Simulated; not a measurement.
# GaSb: electron bands, by element

GaSb in the cubic space group F4̄3m, a = 6.118 Å. Computed with PBEsol (a plane-wave cutoff of 420 eV and 12 × 12 × 12 k-points). The size of the dots shows how much of each state lies on each element, as shares of the weight projected on atoms.

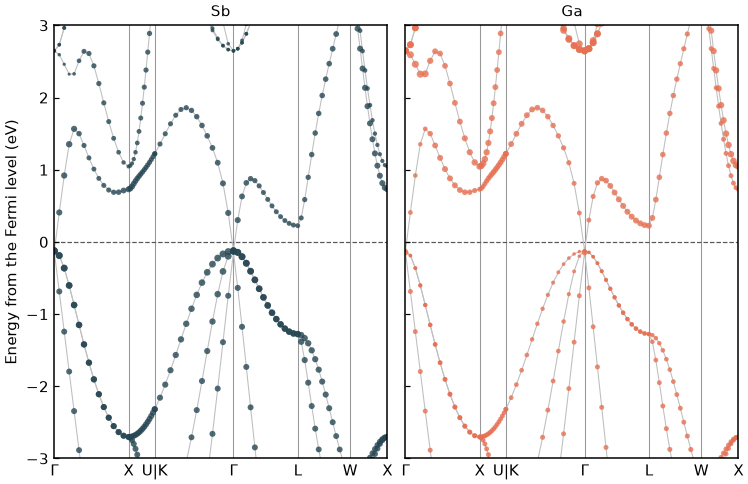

Within 0.3 eV of the Fermi level the states on these lines have 70 % of their weight on Sb and 30 % on Ga. The run leaves out spin–orbit coupling, which for Sb splits and shifts bands noticeably.

Run time: 6.3 s on 2 threads of AMD EPYC 9R45 (Zen 5), shared host (SCF, bands and DOS, PBEsol, GaSb, 2 atoms, k-mesh 12×12×12, cutoff 420 eV, dense mesh 18×18×18).
